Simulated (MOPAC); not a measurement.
# C3H4 (allene) at RM1

What is the adiabatic ionisation energy of C3H4 (allene) at RM1? 

The results are computed with MOPAC 23.2.5.

15 further runs of the same task are left out: 15 set aside as unsound or not needed.

**Measured values to compare with.**

Active Thermochemical Tables quotes, for the gas at 298.15 K: heat of formation 45.4 kcal/mol.

How close the calculation comes is told below.

## (1) Starting point

The species is C3H4 (7 atoms), meant as a singlet with charge 0. As SMILES, `C=C=C`. All atoms were displaced at random from a relaxed shape. The run starts from this shape.

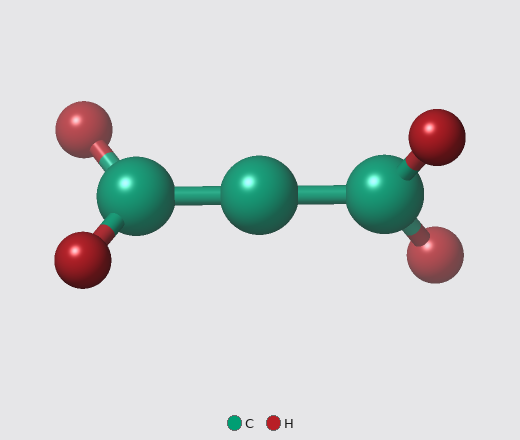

Viewed from a chosen angle; carbon teal, hydrogen red.

## (2) A structure relaxation at RM1

c3h4.mop reads:

```
RM1 DISP CYCLES=300 MULLIK GNORM=0.05 PRECISE THREADS=1 AUX(PRECISION=6)
C3H4

C     -1.053892     0.356578    -0.690387
C      0.009863     0.008809     0.006936
C      1.040288    -0.339776     0.709904
H     -1.930679    -0.261421    -0.673120
H     -1.043839     1.221692    -1.317321
H      1.818107    -0.969242     0.293007
H      1.180256     0.035658     1.705672
```

The run is started by

```console
$ mopac c3h4.mop
```

c3h4.out, shortened:

```text
MOPAC v23.2.5
RM1 CALCULATION RESULTS
[...]
 *  GNORM      - EXIT WHEN GRADIENT NORM DROPS BELOW 0.050
[...]
           Empirical Formula: C3 H4  =     7 atoms
      MOLECULAR POINT GROUP   :   D2d
[...]
 CYCLE:     1 TIME:   0.008 TIME LEFT:  2.00D  GRAD.:    74.051 HEAT:  45.33730
[...]
 CYCLE:    21 TIME:   0.000 TIME LEFT:  2.00D  GRAD.:     0.026 HEAT:  44.09458
[...]
     SCF FIELD WAS ACHIEVED
[...]
                              SUM =         44.09458 KCAL/MOL = FINAL HEAT OF FORMATION
          TOTAL ENERGY            =       -430.80152 EV
          ELECTRONIC ENERGY       =      -1162.41212 EV
          CORE-CORE REPULSION     =        731.61060 EV
          COSMO AREA              =         87.08 SQUARE ANGSTROMS
          COSMO VOLUME            =         68.29 CUBIC ANGSTROMS
          GRADIENT NORM           =          0.02560          =       0.00967 PER ATOM
          IONIZATION POTENTIAL    =          9.987931 EV
          HOMO LUMO ENERGIES (EV) =         -9.988  1.455
          NO. OF FILLED LEVELS    =          8
          MOLECULAR WEIGHT        =         40.0646         POINT GROUP:  D2d
[...]
                             CARTESIAN COORDINATES
   1    C       -1.036397727     0.343011606    -0.686299789
   2    C        0.000782234     0.008136261     0.006968299
   3    C        1.037925614    -0.326988500     0.700165926
   4    H       -1.957041267    -0.232988766    -0.688358422
   5    H       -1.064887058     1.225415080    -1.318661110
   6    H        1.822117548    -0.972565279     0.315985087
   7    H        1.202766823     0.011837119     1.718668178
           Empirical Formula: C3 H4  =     7 atoms
      MOLECULAR POINT GROUP   :   D2d
[...]
              NET ATOMIC CHARGES AND DIPOLE CONTRIBUTIONS
  ATOM NO.   TYPE          CHARGE      No. of ELECS.   s-Pop       p-Pop
    1          C          -0.182211        4.1822     1.15990     3.02231
    2          C          -0.083534        4.0835     1.19702     2.88651
    3          C          -0.182209        4.1822     1.15990     3.02231
    4          H           0.111989        0.8880     0.88801
    5          H           0.111987        0.8880     0.88801
    6          H           0.111987        0.8880     0.88801
    7          H           0.111990        0.8880     0.88801
 DIPOLE           X         Y         Z       TOTAL
 POINT-CHG.    -0.000    -0.000    -0.000     0.000
 HYBRID        -0.000     0.000     0.000     0.000
 SUM           -0.000    -0.000    -0.000     0.000
[...]
 * JOB ENDED NORMALLY *
[...]
```

Wall time 0.06 s (1 thread of Arm Neoverse N1, shared host).

Step by step:

```
step  energy from the first frame kept (eV)  largest force (eV/Å)
   0                                 0.0000                2.5529
   1                                -0.0044                3.0416
   2                                -0.0359                1.2220
   3                                -0.0460                0.3533
   4                                -0.0492                0.2726
   5                                -0.0497                0.3483
   6                                -0.0519                0.2135
   7                                -0.0529                0.2254
   8                                -0.0535                0.0785
   9                                -0.0536                0.0773
  10                                -0.0538                0.0204
  11                                -0.0539                0.0150
  12                                -0.0539                0.0088
  13                                -0.0539                0.0043
  14                                -0.0539                0.0034
  15                                -0.0539                0.0038
  16                                -0.0539                0.0038
  17                                -0.0539                0.0024
  18                                -0.0539                0.0016
  19                                -0.0539                0.0014
  20                                -0.0539                0.0006
```

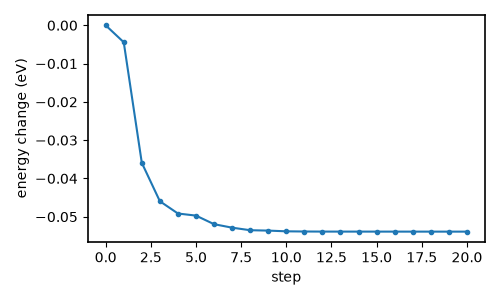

Energy along the run.

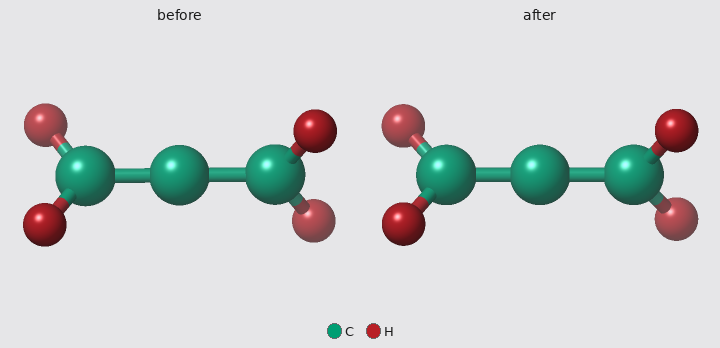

Before and after, at one scale.

After the run. Bond lengths: C1–C2 1.292 Å, C2–C3 1.292 Å, C1–H4 1.086 Å, C1–H5 1.086 Å, C3–H6 1.086 Å, C3–H7 1.086 Å. Angles: C1–C2–C3 180.0°, C2–C1–H4 123.0°, C2–C1–H5 123.0°, C2–C3–H6 123.0°, C2–C3–H7 123.0°, H4–C1–H5 114.1°, H6–C3–H7 114.1°.

## (3) The doublet cation: a structure relaxation at RM1

input.mop reads:

```
DOUBLET CHARGE=1 CYCLES=300 GNORM=0.05 DISP RM1 AUX(PRECISION=6) THREADS=1
C3H4

C     -1.036398 +1     0.343012 +1    -0.686300 +1
C      0.000782 +1     0.008136 +1     0.006968 +1
C      1.037926 +1    -0.326989 +1     0.700166 +1
H     -1.957041 +1    -0.232989 +1    -0.688358 +1
H     -1.064887 +1     1.225415 +1    -1.318661 +1
H      1.822118 +1    -0.972565 +1     0.315985 +1
H      1.202767 +1     0.011837 +1     1.718668 +1
```

The run is started by

```console
$ mopac input.mop
```

input.out, shortened:

```text
MOPAC v23.2.5
RM1 CALCULATION RESULTS
[...]
 *  GNORM      - EXIT WHEN GRADIENT NORM DROPS BELOW 0.050
[...]
           Empirical Formula: C3 H4  =     7 atoms
      MOLECULAR POINT GROUP   :   D2d
[...]
 CYCLE:     1 TIME:   0.008 TIME LEFT:  2.00D  GRAD.:    61.273 HEAT:  266.5021
[...]
 CYCLE:    30 TIME:   0.000 TIME LEFT:  2.00D  GRAD.:     0.037 HEAT:  252.4125
[...]
     SCF FIELD WAS ACHIEVED
[...]
                              SUM =        252.41250 KCAL/MOL = FINAL HEAT OF FORMATION
          TOTAL ENERGY            =       -421.76800 EV
          ELECTRONIC ENERGY       =      -1144.74344 EV
          CORE-CORE REPULSION     =        722.97544 EV
          COSMO AREA              =         87.42 SQUARE ANGSTROMS
          COSMO VOLUME            =         68.62 CUBIC ANGSTROMS
          GRADIENT NORM           =          0.03696          =       0.01397 PER ATOM
          IONIZATION POTENTIAL    =         16.263370 EV
          ALPHA SOMO LUMO (EV)    =        -16.263 -6.965
          BETA  SOMO LUMO (EV)    =        -17.862 -8.082
          NO. OF ALPHA ELECTRONS  =          8
          NO. OF BETA  ELECTRONS  =          7
          MOLECULAR WEIGHT        =         40.0646         POINT GROUP:  D2
[...]
              NET ATOMIC CHARGES AND DIPOLE CONTRIBUTIONS
  ATOM NO.   TYPE          CHARGE      No. of ELECS.   s-Pop       p-Pop
    1          C           0.011327        3.9887     1.20210     2.78657
    2          C           0.099335        3.9007     1.22721     2.67345
    3          C           0.011512        3.9885     1.20213     2.78636
    4          H           0.219462        0.7805     0.78054
    5          H           0.219509        0.7805     0.78049
    6          H           0.219417        0.7806     0.78058
    7          H           0.219437        0.7806     0.78056
 DIPOLE           X         Y         Z       TOTAL
 POINT-CHG.    -0.000    -0.001     0.000     0.001
 HYBRID        -0.000     0.000    -0.000     0.000
 SUM           -0.000    -0.001     0.000     0.001
[...]
                    (S**2)  =    0.792182
[...]
 * JOB ENDED NORMALLY *
[...]
```

It took 0.08 s on 1 thread of Arm Neoverse N1, shared host.

The path in brief:

| step | energy from the first frame kept (eV) | largest force (eV/Å) |
| --- | --- | --- |
| 0 | 0.0000 | 1.4338 |
| 2 | -0.1894 | 3.1321 |
| 4 | -0.3253 | 1.3700 |
| 6 | -0.4874 | 0.6963 |
| 8 | -0.5791 | 1.1746 |
| 10 | -0.6009 | 0.5084 |
| 12 | -0.6065 | 0.0893 |
| 14 | -0.6099 | 0.0879 |
| 16 | -0.6107 | 0.0440 |
| 18 | -0.6109 | 0.0142 |
| 20 | -0.6110 | 0.0056 |
| 22 | -0.6110 | 0.0033 |
| 24 | -0.6110 | 0.0050 |
| 26 | -0.6110 | 0.0024 |
| 28 | -0.6110 | 0.0013 |
| 29 | -0.6110 | 0.0009 |

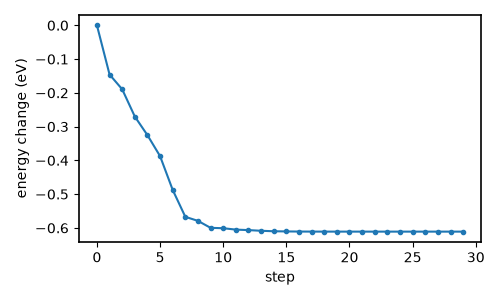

Energy along the run.

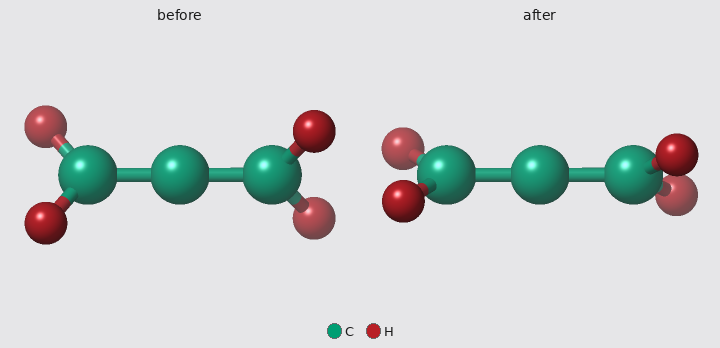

Before and after, at one scale.

After the run. Bond lengths: C1–C2 1.310 Å, C2–C3 1.310 Å, C1–H4 1.101 Å, C1–H5 1.101 Å, C3–H6 1.101 Å, C3–H7 1.101 Å. Angles: C1–C2–C3 180.0°, C2–C1–H4 123.6°, C2–C1–H5 123.6°, C2–C3–H6 123.6°, C2–C3–H7 123.6°, H4–C1–H5 112.8°, H6–C3–H7 112.8°.

## (4) Summary of results

At RM1:

| quantity | value |
| --- | --- |
| run 1, RM1: total energy at the end | -15.83166 Eh |
| run 1, RM1: dipole moment | 0.00 D |
| run 1, RM1: HOMO energy | -9.99 eV |
| run 1, RM1: LUMO energy | 1.46 eV |
| run 1, RM1: HOMO–LUMO gap | 11.44 eV |
| run 1, RM1: heat of formation | 44.1 kcal/mol |
| doublet cation: total energy at the end | -15.49969 Eh |
| doublet cation: HOMO energy (over α and β) | -16.26 eV |
| doublet cation: LUMO energy (over α and β) | -8.08 eV |
| doublet cation: heat of formation | 252.4 kcal/mol |
| doublet cation: ⟨S²⟩ | 0.792 |
| adiabatic ionisation energy (to the doublet cation, no zero-point term) | 9.034 eV |

**Reading.** The adiabatic ionisation energy (to the doublet cation, no zero-point term) is 9.03 eV (872 kJ/mol). The optimisation (run 1, RM1) took 20 steps and changed the energy by -0.054 eV. Mulliken charges (run 1, RM1) run from -0.27 on C1 to +0.16 on H4. The measured heat of formation at 298 K is 45.4 kcal/mol (Active Thermochemical Tables); the method is off by -1.4 kcal/mol. The optimisation (doublet cation) took 29 steps and changed the energy by -0.611 eV.
